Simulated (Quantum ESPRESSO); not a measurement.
# NaI (Fm-3m): modes at Γ and the response to a field

Which modes does NaI (Fm-3m) have at the zone centre?

Calculated with Quantum ESPRESSO 7.5; DFT LDA, scalar-relativistic, plane waves, PseudoDojo norm-conserving pseudopotentials.

## (1) Starting point

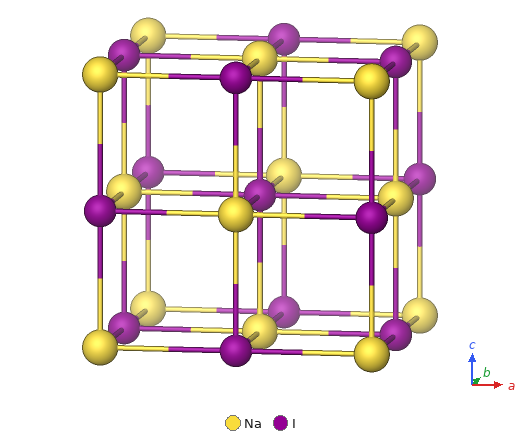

The cell as given, slightly off an axis (sodium yellow, iodine purple). This picture shows the conventional cell, with its axes. Some periodic images of atoms are drawn too.

Structure file:

```cif
data_structure
_symmetry_space_group_name_H-M 'P 1'
_symmetry_Int_Tables_number 1
_cell_length_a 4.5770
_cell_length_b 4.5770
_cell_length_c 4.5770
_cell_angle_alpha 60.000
_cell_angle_beta 60.000
_cell_angle_gamma 60.000
_cell_volume 67.80
loop_
_atom_site_label
_atom_site_type_symbol
_atom_site_fract_x
_atom_site_fract_y
_atom_site_fract_z
_atom_site_occupancy
Na1 Na 0.00000 0.00000 0.00000 1
I2 I 0.50000 0.50000 0.50000 1
```

## (2) A first look

Before anything dear is run, a loose run with smearing shows whether this is a metal and how far the cell is from rest.

probe.in reads:

```
&CONTROL
  calculation = 'scf'
  prefix      = 'x'
  outdir      = './tmp'
  pseudo_dir  = './pseudo'
  tprnfor     = .true.
  tstress     = .true.
  verbosity   = 'high'
/
&SYSTEM
  ibrav       = 0
  nat         = 2
  ntyp        = 2
  ecutwfc     = 88.0
  occupations = 'smearing'
  smearing    = 'gaussian'
  degauss     = 0.01
/
&ELECTRONS
  conv_thr         = 1.0d-07
  mixing_beta      = 0.7
  electron_maxstep = 100
/
ATOMIC_SPECIES
 Na     22.9898  Na.upf
 I     126.9045  I.upf
CELL_PARAMETERS angstrom
     0.000000000    3.236400000    3.236400000
     3.236400000    0.000000000    3.236400000
     3.236400000    3.236400000    0.000000000
ATOMIC_POSITIONS crystal
 Na     0.000000000   0.000000000   0.000000000
 I      0.500000000   0.500000000   0.500000000
K_POINTS automatic
 6 6 6 0 0 0
```

On the command line:

```sh
> OMP_NUM_THREADS=1 mpirun -n 4 pw.x -nk 4 -in probe.in > probe.out
```

The program printed:

```text
[banners, grids, parts of the stress and lines that vanish by symmetry left out]
Program PWSCF v.7.5
     Message from routine setup:
     using ibrav=0 with symmetry is DISCOURAGED, use correct ibrav instead
[...]
kinetic-energy cutoff     =      88.0000  Ry
     charge density cutoff     =     352.0000  Ry
     scf convergence threshold =      1.0E-07
[...]
Exchange-correlation= SLA  PW   NOGX NOGC
                           (   1   4   0   0   0   0   0)
[...]
48 Sym. Ops., with inversion, found
[...]
(     0          1          0      )
                  (     0          0          1      )
[...]
( -0.0000000  1.0000000  0.0000000 )
                  ( -0.0000000  0.0000000  1.0000000 )
[...]
(     1          0         -1      )
                  (     0          0         -1      )
[...]
(  0.0000000 -1.0000000 -0.0000000 )
[...]
(    -1          1          0      )
                  (     0          1         -1      )
[...]
( -1.0000000  0.0000000 -0.0000000 )
                  ( -0.0000000  1.0000000 -0.0000000 )
[...]
number of k points=    16  Gaussian smearing, width (Ry)=  0.0100
[...]
End of self-consistent calculation
[...]
the Fermi energy is     4.0231 ev
!    total energy              =    -117.44288913 Ry
[...]
convergence has been achieved in   5 iterations
[...]
atom    1 type  1   force =     0.00000000    0.00000000    0.00000000
     atom    2 type  2   force =     0.00000000    0.00000000    0.00000000
[...]
Total force =     0.000000     Total SCF correction =     0.000000
[...]
total   stress  (Ry/bohr**3)                   (kbar)     P=      -16.29
[...]
XML data file, charge density, pseudopotentials, collected wavefunctions

   JOB DONE.
```

Run time: 5 s. Hardware: 4 MPI ranks of Intel Xeon at 2.70GHz, shared host.

This step gave:

- volume per atom: 33.90 Å³
- pressure: -1.629 GPa
- gap on the k-mesh: 3.329 eV

A gap of 3.3 eV opens on this mesh, so the crystal is taken as an insulator; the start stands at -1.6 GPa.

## (3) Relaxation

The relaxation runs at a cutoff a fifth above that of the response, since stress converges more slowly with the basis than frequencies do. Forces and stress are brought to rest with tight thresholds.

relax.in reads:

```
&CONTROL
  calculation   = 'vc-relax'
  prefix        = 'x'
  outdir        = './tmp'
  pseudo_dir    = './pseudo'
  tprnfor       = .true.
  tstress       = .true.
  forc_conv_thr = 2.0d-05
  etot_conv_thr = 1.0d-07
  nstep         = 40
/
&SYSTEM
  ibrav       = 0
  nat         = 2
  ntyp        = 2
  ecutwfc     = 106
  occupations = 'fixed'
  nbnd        = 10
/
&ELECTRONS
  conv_thr         = 1.0d-11
  mixing_beta      = 0.7
  electron_maxstep = 100
/
&IONS
/
&CELL
  press_conv_thr = 0.2
/
ATOMIC_SPECIES
 Na     22.9898  Na.upf
 I     126.9045  I.upf
CELL_PARAMETERS angstrom
     0.000000000    3.236400000    3.236400000
     3.236400000    0.000000000    3.236400000
     3.236400000    3.236400000    0.000000000
ATOMIC_POSITIONS crystal
 Na     0.000000000   0.000000000   0.000000000
 I      0.500000000   0.500000000   0.500000000
K_POINTS automatic
 6 6 6 0 0 0
```

On the command line:

```sh
> OMP_NUM_THREADS=1 mpirun -n 4 pw.x -nk 4 -in relax.in > relax.out
```

The program printed:

```text
[banners, grids, parts of the stress and lines that vanish by symmetry left out]
[banner, memory and clock lines left out]
Program PWSCF v.7.5

[...]
kinetic-energy cutoff     =     106.0000  Ry
     charge density cutoff     =     424.0000  Ry
     scf convergence threshold =      1.0E-11
[...]
energy convergence thresh.=      1.0E-07
     force convergence thresh. =      2.0E-05
     press convergence thresh. =      2.0E-01
     Exchange-correlation= SLA  PW   NOGX NOGC
                           (   1   4   0   0   0   0   0)
[...]
48 Sym. Ops., with inversion, found
[...]
number of k points=    16
[...]
End of self-consistent calculation
[...]
highest occupied, lowest unoccupied level (ev):     1.5407    4.8700
!    total energy              =    -117.44292294 Ry
[...]
convergence has been achieved in  10 iterations
[...]
atom    1 type  1   force =     0.00000000   -0.00000000   -0.00000000
     atom    2 type  2   force =     0.00000000    0.00000000    0.00000000
     Total force =     0.000000     Total SCF correction =     0.000000
[...]
total   stress  (Ry/bohr**3)                   (kbar)     P=      -16.13
[...]
number of bfgs steps    =   0
[...]
CELL_PARAMETERS (angstrom)
[...]
ATOMIC_POSITIONS (crystal)
Na              -0.0000000000        0.0000000000        0.0000000000
I                0.5000000000        0.5000000000        0.5000000000
[...]
New effective cutoffs (rho, wfc):  425.57  106.56
[...]
End of self-consistent calculation
[...]
highest occupied, lowest unoccupied level (ev):     1.6061    4.9568
!    total energy              =    -117.44332114 Ry
[...]
convergence has been achieved in   7 iterations
[...]
atom    1 type  1   force =     0.00000000    0.00000000    0.00000000
     atom    2 type  2   force =     0.00000000   -0.00000000    0.00000000
     Total force =     0.000000     Total SCF correction =     0.000000
[...]
total   stress  (Ry/bohr**3)                   (kbar)     P=      -15.08
[...]
number of bfgs steps    =   1
[...]
WARNING: bfgs curvature condition failed, Theta= 0.860
[...]
CELL_PARAMETERS (angstrom)
[...]
ATOMIC_POSITIONS (crystal)
Na              -0.0000000000        0.0000000000        0.0000000000
I                0.5000000000        0.5000000000        0.5000000000
[...]
New effective cutoffs (rho, wfc):  429.10  107.45
[...]
End of self-consistent calculation
[...]
highest occupied, lowest unoccupied level (ev):     1.7058    5.0894
!    total energy              =    -117.44386284 Ry
[...]
convergence has been achieved in   8 iterations
[...]
atom    1 type  1   force =     0.00000000    0.00000000   -0.00000000
     atom    2 type  2   force =    -0.00000000   -0.00000000   -0.00000000
     Total force =     0.000000     Total SCF correction =     0.000000
[...]
total   stress  (Ry/bohr**3)                   (kbar)     P=      -13.41
[...]
number of bfgs steps    =   2
[...]
CELL_PARAMETERS (angstrom)
[...]
ATOMIC_POSITIONS (crystal)
[...]
New effective cutoffs (rho, wfc):  434.48  108.79
[...]
End of self-consistent calculation
[...]
convergence has been achieved in   8 iterations
[...]
atom    1 type  1   force =    -0.00000000    0.00000000    0.00000000
     atom    2 type  2   force =     0.00000000   -0.00000000   -0.00000000
     Total force =     0.000000     Total SCF correction =     0.000000
[...]
total   stress  (Ry/bohr**3)                   (kbar)     P=       -5.99
[...]
number of bfgs steps    =   4
[...]
CELL_PARAMETERS (angstrom)
[...]
ATOMIC_POSITIONS (crystal)
[...]
New effective cutoffs (rho, wfc):  453.22  113.48
[...]
highest occupied, lowest unoccupied level (ev):     2.4078    6.0304
!    total energy              =    -117.44551477 Ry
[...]
convergence has been achieved in   8 iterations
[...]
atom    1 type  1   force =    -0.00000000   -0.00000000   -0.00000000
     atom    2 type  2   force =    -0.00000000    0.00000000    0.00000000
     Total force =     0.000000     Total SCF correction =     0.000000
[...]
total   stress  (Ry/bohr**3)                   (kbar)     P=        0.80
[...]
number of bfgs steps    =   5
[...]
CELL_PARAMETERS (angstrom)
[...]
ATOMIC_POSITIONS (crystal)
[...]
New effective cutoffs (rho, wfc):  451.98  113.18
[...]
highest occupied, lowest unoccupied level (ev):     2.3710    5.9808
!    total energy              =    -117.44551910 Ry
[...]
convergence has been achieved in   7 iterations
[...]
atom    1 type  1   force =    -0.00000000    0.00000000    0.00000000
     atom    2 type  2   force =    -0.00000000   -0.00000000   -0.00000000
     Total force =     0.000000     Total SCF correction =     0.000000
[...]
total   stress  (Ry/bohr**3)                   (kbar)     P=       -0.05
[...]
number of bfgs steps    =   6
[...]
CELL_PARAMETERS (angstrom)
[...]
ATOMIC_POSITIONS (crystal)
[...]
New effective cutoffs (rho, wfc):  452.05  113.19
[...]
End of self-consistent calculation
[...]
highest occupied, lowest unoccupied level (ev):     2.3731    5.9836
!    total energy              =    -117.44551912 Ry
[...]
convergence has been achieved in   4 iterations
[...]
atom    1 type  1   force =    -0.00000000    0.00000000   -0.00000000
     atom    2 type  2   force =     0.00000000   -0.00000000    0.00000000
     Total force =     0.000000     Total SCF correction =     0.000000
[...]
total   stress  (Ry/bohr**3)                   (kbar)     P=       -0.00
[...]
bfgs converged in   8 scf cycles and   7 bfgs steps
[...]
End of BFGS Geometry Optimization
     Final enthalpy           =    -117.4455191171 Ry
     File ./tmp/x.bfgs deleted, as requested
[...]
CELL_PARAMETERS (angstrom)
[...]
ATOMIC_POSITIONS (crystal)
Na               0.0000000000       -0.0000000000       -0.0000000000
I                0.5000000000        0.5000000000        0.5000000000
[...]
Final scf calculation at the relaxed structure.
[...]
kinetic-energy cutoff     =     106.0000  Ry
     charge density cutoff     =     424.0000  Ry
     scf convergence threshold =      1.0E-13
[...]
press convergence thresh. =      2.0E-01
     Exchange-correlation= SLA  PW   NOGX NOGC
                           (   1   4   0   0   0   0   0)
[...]
48 Sym. Ops., with inversion, found
[...]
number of k points=    16
[...]
End of self-consistent calculation
[...]
highest occupied, lowest unoccupied level (ev):     2.3731    5.9836
!    total energy              =    -117.44551582 Ry
[...]
convergence has been achieved in  10 iterations
[...]
atom    1 type  1   force =     0.00000000    0.00000000   -0.00000000
     atom    2 type  2   force =     0.00000000   -0.00000000    0.00000000
     Total force =     0.000000     Total SCF correction =     0.000000
[...]
total   stress  (Ry/bohr**3)                   (kbar)     P=        0.01
[...]
XML data file, charge density, pseudopotentials, collected wavefunctions
```

Elapsed: 49 s, on 4 MPI ranks; 3.2 min of CPU time.

Step by step:

| step | energy less that of the first step (eV) | largest force (eV/Å) | pressure (GPa) | volume (Å³) |
| --- | --- | --- | --- | --- |
| 1 | 0.0000 | 0.0000 | -1.61 | 67.80 |
| 2 | -0.0054 | 0.0000 | -1.51 | 67.24 |
| 3 | -0.0128 | 0.0000 | -1.34 | 66.41 |
| 4 | -0.0220 | 0.0000 | -1.07 | 65.18 |
| 5 | -0.0316 | 0.0000 | -0.60 | 63.37 |
| 6 | -0.0353 | 0.0000 | 0.08 | 61.18 |
| 7 | -0.0353 | 0.0000 | -0.01 | 61.43 |
| 8 | -0.0353 | 0.0000 | 0.00 | 61.42 |
| 9 | -0.0353 | 0.0000 | 0.00 | 61.42 |

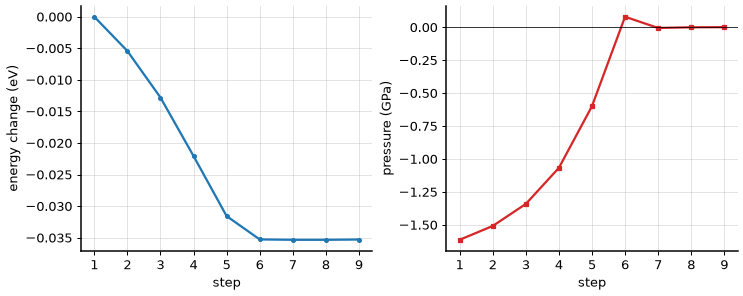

Energy and pressure along the relaxation.

| conventional cell, symmetrised | before | after | change |
| --- | --- | --- | --- |
| a (Å) | 6.473 | 6.263 | -3.2 % |
| b (Å) | 6.473 | 6.263 | -3.2 % |
| c (Å) | 6.473 | 6.263 | -3.2 % |
| volume (Å³/atom) | 33.90 | 30.71 | -9.4 % |

The relaxed structure:

```xyz
2
Lattice="0.0000 3.1315 3.1315 3.1315 0.0000 3.1315 3.1315 3.1315 0.0000" Properties=species:S:1:pos:R:3 pbc="T T T"
Na    0.0000    0.0000    0.0000
I     3.1315    3.1315    3.1315
```

The last row of the table of steps is pw.x's closing run on a basis chosen anew for the final cell, so its energy can jump.

This step gave:

| Property | Result |
| --- | --- |
| volume per atom | 30.71 Å³ |
| pressure | 0.001 GPa |
| gap on the k-mesh | 3.611 eV |

The volume changes by -9.4 % from the cell with which this run began.

## (4) Ground state

Perturbation theory inherits every error of the wavefunctions, so the threshold is set near the limit of the arithmetic. With a gap, occupations are fixed, which also allows the response to an electric field.

scf.in reads:

```
&CONTROL
  calculation = 'scf'
  prefix      = 'x'
  outdir      = './tmp'
  pseudo_dir  = './pseudo'
  tprnfor     = .true.
  tstress     = .true.
/
&SYSTEM
  ibrav       = 0
  nat         = 2
  ntyp        = 2
  ecutwfc     = 88.0
  occupations = 'fixed'
  nbnd        = 10
/
&ELECTRONS
  conv_thr         = 1.0d-12
  mixing_beta      = 0.7
  electron_maxstep = 100
/
ATOMIC_SPECIES
 Na     22.9898  Na.upf
 I     126.9045  I.upf
CELL_PARAMETERS angstrom
     0.000000000    3.131543905    3.131543905
     3.131543905    0.000000000    3.131543905
     3.131543905    3.131543905    0.000000000
ATOMIC_POSITIONS crystal
 Na     0.000000000   0.000000000   0.000000000
 I      0.500000000   0.500000000   0.500000000
K_POINTS automatic
 6 6 6 0 0 0
```

On the command line:

```sh
> OMP_NUM_THREADS=1 mpirun -n 4 pw.x -nk 4 -in scf.in > scf.out
```

The program printed:

```text
[banners, grids, parts of the stress and lines that vanish by symmetry left out]
[banner, memory and clock lines left out]
Program PWSCF v.7.5

[...]
kinetic-energy cutoff     =      88.0000  Ry
     charge density cutoff     =     352.0000  Ry
     scf convergence threshold =      1.0E-12
[...]
Exchange-correlation= SLA  PW   NOGX NOGC
                           (   1   4   0   0   0   0   0)
[...]
48 Sym. Ops., with inversion, found
[...]
number of k points=    16
[...]
End of self-consistent calculation
[...]
highest occupied, lowest unoccupied level (ev):     2.3731    5.9836
!    total energy              =    -117.44548180 Ry
[...]
convergence has been achieved in  10 iterations
[...]
atom    1 type  1   force =     0.00000000    0.00000000    0.00000000
     atom    2 type  2   force =     0.00000000    0.00000000    0.00000000
     Total force =     0.000000     Total SCF correction =     0.000000
[...]
total   stress  (Ry/bohr**3)                   (kbar)     P=       -0.03
[...]
XML data file, charge density, pseudopotentials, collected wavefunctions
```

Run time: 5.6 s. Hardware: 4 MPI ranks; 21 s of CPU time.

Numbers from this step:

| Item | Value |
| --- | --- |
| pressure | -0.003000 GPa |

The cell stands at -0.0030 GPa, close enough for phonons.

[end of part 1 of 2]

[Host names and launcher messages were left out of these logs when they were recorded.]

[Logs are printed without paths, hosts, clocks, repeated set-up lines and the standing remarks that a program may print on its own settings, such as how far it seeks lower states.]

[Hosts, paths, dates, database ids (printed as entryN), source tags and the programs' standing remarks are cut or masked in the printed files.]
